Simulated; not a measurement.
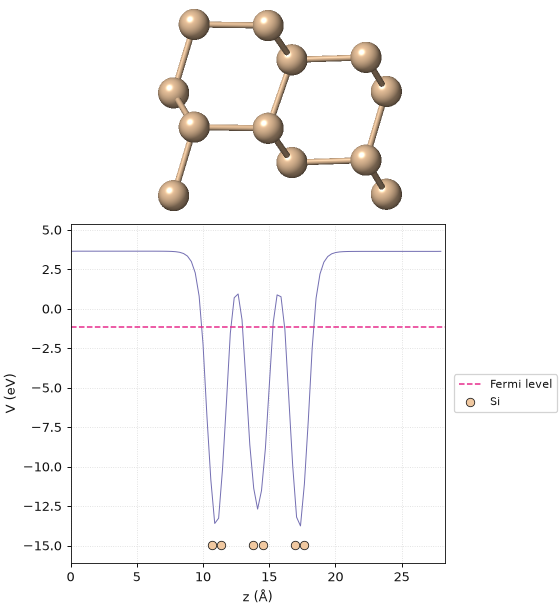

Plane-averaged electrostatic potential energy of an electron across the slab; circles at the bottom mark the heights of the atoms. The structure is drawn too.

The material is Si (slab), 6 atoms in the cell.

DFT PBE, scalar-relativistic, plane waves, PAW, no spin polarisation, 9×9×1 k mesh, Gaussian smearing of 0.05 eV.

Question: What is the work function?

Answer: The work function is 4.79 eV, the same on both faces. The two vacuum levels agree, so the slab has no net dipole along its normal.

Question: How thick are slab and vacuum?

Answer: The outermost atoms are 6.9 Å apart, which leaves 21.3 Å of vacuum in a cell 28.3 Å high.

Run time: the PBE single point behind this (6 atoms in its input) took 4.7 s of wall time on 4 threads of Arm Neoverse V2, with a peak memory of 0.65 GiB. The host was shared, so the time is rough. The program was a development build.
